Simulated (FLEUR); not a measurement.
**Energy of TiPd along an even scaling of the cell**

System: TiPd (Pm-3m, 2 atoms in the cell).
Method: Kohn-Sham DFT of a periodic cell, PBE, all-electron, no spin polarisation (FLEUR MaX-R8.1 (later development tree)).

The 7 runs differ only in the geometry, by an even scaling of the cell at fixed fractional positions. The structure derives from an entry of the Crystallography Open Database.

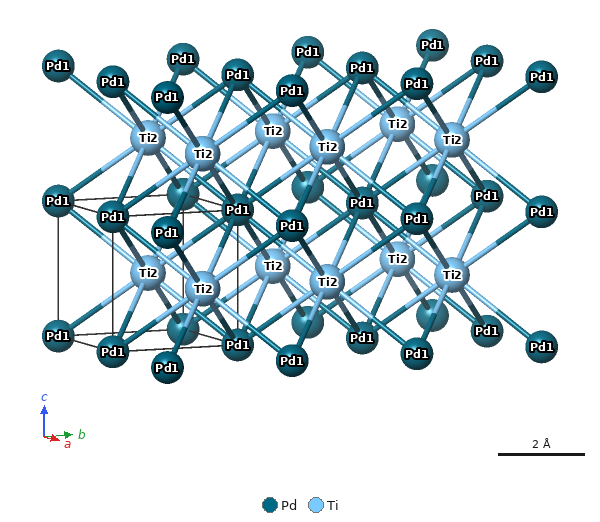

Figure 1. The structure of run 4 (ball-and-stick view of the cell of the calculation, repeated 2 × 3 × 2, seen slightly off an axis; atoms are numbered from 1 in the order of the input).

### Input of run 4
```
<?xml version="1.0" encoding="UTF-8" standalone="no"?>
<fleurInput fleurInputVersion="0.39">
   <comment>
      TiPd                                                                                                
   </comment>
   <calculationSetup>
      <cutoffs Kmax="4.56" Gmax="14.1" GmaxXC="14.1" numbands="0"/>
      <scfLoop itmax="60" minDistance="0.00001" maxIterBroyd="15" imix="Anderson" alpha="0.05" precondParam="0.0" spinf="2.0" sdNocoIR="T"/>
      <coreElectrons ctail="T" frcor="F" kcrel="0" coretail_lmax="0"/>
      <xcFunctional name="pbe" relativisticCorrections="F"/>
      <magnetism jspins="1"/>
      <soc l_soc="F" theta="0.0" phi="0.0" spav="F"/>
      <expertModes spex="0" secvar="F"/>
      <geometryOptimization l_f="T" forcealpha="1.0" forcemix="BFGS" epsdisp="0.0005" epsforce="0.0002"/>
      <ldaU l_linMix="F" mixParam="0.05" spinf="1.0"/>
   </calculationSetup>
   <cell>
      <bzIntegration valenceElectrons="30.0" mode="hist" fermiSmearingEnergy="0.00183747">
         <kPointListSelection listName="default-1"/>
         <!-- k-points included here -->
         <xi:include xmlns:xi="http://www.w3.org/2001/XInclude" href="kpts.xml"> </xi:include>
      </bzIntegration>
      <!-- symmetry operations included here -->
      <xi:include xmlns:xi="http://www.w3.org/2001/XInclude" href="sym.xml"> </xi:include>
      <bulkLattice scale="1.0">
         <bravaisMatrix>
            <row-1>    6.0093290762280001     0.0000000000000000     0.0000000000000000</row-1>
            <row-2>    0.0000000000000000     6.0093290762280001     0.0000000000000000</row-2>
            <row-3>    0.0000000000000000     0.0000000000000000     6.0093290762280001</row-3>
         </bravaisMatrix>
      </bulkLattice>
   </cell>
   <atomSpecies>
      <species name="Palladium (Pd)" element="Pd" atomicNumber="46">
         <mtSphere radius="2.53" gridPoints="863" logIncrement="0.015"/>
         <atomicCutoffs lmax="10" lnonsphr="8"/>
         <electronConfig flipSpins="F">
            <coreConfig>(1s1/2) (2s1/2) (2p1/2) (2p3/2) (3s1/2) (3p1/2) (3p3/2) (3d3/2) (3d5/2)</coreConfig>
            <valenceConfig>(4s1/2) (4p1/2) (4p3/2) (5s1/2) (4d3/2) (4d5/2)</valenceConfig>
            <stateOccupation state="(5s1/2)" spinUp="0.500000" spinDown="0.500000"/>
            <stateOccupation state="(4d3/2)" spinUp="1.800000" spinDown="1.800000"/>
            <stateOccupation state="(4d5/2)" spinUp="2.700000" spinDown="2.700000"/>
         </electronConfig>
         <energyParameters s="5" p="5" d="4" f="4"/>
         <lo type="SCLO" l="0" n="4" eDeriv="0"/>
         <lo type="SCLO" l="1" n="4" eDeriv="0"/>
         <lo type="SCLO" l="1" n="4" eDeriv="1"/>
         <lo type="SCLO" l="2" n="4" eDeriv="2"/>
         <lo type="SCLO" l="3" n="4" eDeriv="2"/>
      </species>
      <species name="Titanium (Ti)" element="Ti" atomicNumber="22">
         <mtSphere radius="2.15" gridPoints="731" logIncrement="0.016"/>
         <atomicCutoffs lmax="9" lnonsphr="7"/>
         <electronConfig flipSpins="F">
            <coreConfig>(1s1/2) (2s1/2) (2p1/2) (2p3/2)</coreConfig>
            <valenceConfig>(3s1/2) (3p1/2) (3p3/2) (4s1/2) (3d3/2) (3d5/2)</valenceConfig>
            <stateOccupation state="(3d3/2)" spinUp="0.400000" spinDown="0.400000"/>
            <stateOccupation state="(3d5/2)" spinUp="0.600000" spinDown="0.600000"/>
         </electronConfig>
         <energyParameters s="4" p="4" d="3" f="4"/>
         <lo type="SCLO" l="0" n="3" eDeriv="0"/>
         <lo type="SCLO" l="1" n="3" eDeriv="0"/>
         <lo type="SCLO" l="1" n="3" eDeriv="1"/>
         <lo type="SCLO" l="2" n="3" eDeriv="2"/>
         <lo type="SCLO" l="3" n="4" eDeriv="2"/>
      </species>
   </atomSpecies>
   <atomGroups>
      <atomGroup species="Palladium (Pd)">
         <relPos label="                   1">.0000000000 .0000000000 .0000000000</relPos>
         <force calculate="T" relaxXYZ="TTT"/>
      </atomGroup>
      <atomGroup species="Titanium (Ti)">
         <relPos label="                   2">1.000/2.000 1.000/2.000 1.000/2.000</relPos>
         <force calculate="T" relaxXYZ="TTT"/>
      </atomGroup>
   </atomGroups>
   <output dos="F" band="F" slice="F">
      <checks vchk="F" cdinf="F"/>
      <bandDOS minEnergy="-.5*Htr" maxEnergy="0.5*Htr" sigma="0.015" storeEVData="T"/>
      <vacuumDOS vacdos="F" integ="F" star="F" nstars="0" locx1="0.0" locy1="0.0" locx2="0.0" locy2="0.0" nstm="0" tworkf="0.0"/>
      <unfoldingBand unfoldBand="F" supercellX="1" supercellY="1" supercellZ="1"/>
      <plotting iplot="0" polar="F">
         <plot TwoD="T" vec1="  1.0  0.0  0.0" vec2="  0.0  1.0  0.0" vec3="  0.0  0.0  1.0" zero="  0.0  0.0  0.0" file="plot"/>
      </plotting>
      <chargeDensitySlicing numkpt="0" minEigenval="0.0" maxEigenval="0.0" nnne="0" pallst="F"/>
      <specialOutput eonly="F"/>
      <moessbauerParams electricFieldGradient="T" isomerShift="T" coreHyperfine="T" valenceHyperfine="T"/>
      <magneticCircularDichroism mcd="F" energyLo="-10.0" energyUp="0.0"/>
   </output>
  <!-- We include the file relax.xml here to enable relaxations (see documentation) -->
  <xi:include xmlns:xi="http://www.w3.org/2001/XInclude" href="relax.xml"> <xi:fallback/> </xi:include>
</fleurInput>
```

Command:
```bash
inpgen -f crystal.txt -profile fastHighL; fleur_MPI
```

Run 3 has the same physical settings and fractional positions; its lattice vectors (Å) are:
```
   3.158657    0.000000    0.000000
   0.000000    3.158657    0.000000
   0.000000    0.000000    3.158657
```

### Results, with one run withheld

```tsv
run	volume per atom (Å³)	free energy per atom, from the lowest run given (meV)
1	15.114	27.62
2	15.436	11.14
3	15.757	?
4	16.079	0.00
5	16.400	3.84
6	16.722	13.07
7	17.043	27.08
```

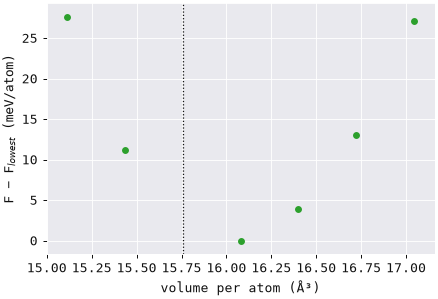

Figure 2. Free energy per atom of the runs given; the dotted line marks run 3.

Estimate the energy of run 3 from the others.

A cubic polynomial in V^(−2/3) (the Birch–Murnaghan form), fitted to the 6 runs given, misses them by at most 0.01 meV per atom. With x = V^(−2/3) − 0.15678 Å⁻², it reads F = 0.12497 − 712.77 x + 6.8999e+05 x² + 1.221e+06 x³ (meV per atom). At run 3 it gives 2.21 meV per atom, and the run itself gives 2.21. The fit has its minimum at 16.030 Å³ per atom, where V d²F/dV² gives 152 GPa: the bulk modulus at this level, since symmetry fixes the shape and the positions.

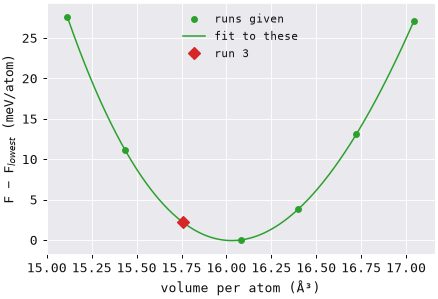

Figure 3. The fit and the withheld run.

### Output (run 3)
```
Welcome to FLEUR        (www.flapw.de)
      MaX-Release 8.1          (www.max-centre.eu)

 ========== k-point set info ==========
 Selected k-point list: default-1
 k-point list type: mesh
 8 x 8 x 8
 Number of k points: 35

 ------------Calculation Setup---------------------------
 Number of MPI-tasks      :            1
 Number of PE/node        :            1
 Number of OMP-threads    :            1
 Most efficient MPI parallelization for:
           1           5           7          35
 Additional eigenvalue parallelization possible
 Number of basis functions:          430
 Approximate size of matrices (H+S) per k-point:         0.003 GB
 --------------------------------------------------------

 Iteration:     1   Distance:      16.35659695 me/bohr^3

 Iteration:     2   Distance:      12.21024975 me/bohr^3

 Iteration:     3   Distance:       6.50320370 me/bohr^3

 Iteration:     4   Distance:       3.93264433 me/bohr^3

 Iteration:     5   Distance:       5.32642144 me/bohr^3

 Iteration:     6   Distance:       2.79470466 me/bohr^3

 Iteration:     7   Distance:       0.75062017 me/bohr^3

 Iteration:     8   Distance:       0.61329810 me/bohr^3

 Iteration:     9   Distance:       0.07834949 me/bohr^3

 Iteration:    10   Distance:       0.04268010 me/bohr^3

 Iteration:    11   Distance:       0.04082800 me/bohr^3

 Iteration:    12   Distance:       0.00297242 me/bohr^3

 Iteration:    13   Distance:       0.00427928 me/bohr^3

 Iteration:    14   Distance:       0.00019397 me/bohr^3

 Iteration:    15   Distance:       0.00015022 me/bohr^3

 Iteration:    16   Distance:       0.00011519 me/bohr^3

 Iteration:    17   Distance:       0.00008293 me/bohr^3

 Iteration:    18   Distance:       0.00003922 me/bohr^3

 Iteration:    19   Distance:       0.00000792 me/bohr^3

 ********************************************************************
 Run finished successfully
 Stop message:
   all done
 ********************************************************************
```

Wall-clock times with 2 atoms in the input: PBE equation of state (6 runs), 35 to 40 s each; PBE single point, 58 s. They ran on one thread of Arm Neoverse V2. Each time covers all that its run computed. The hosts were shared with other jobs, which can slow a run.
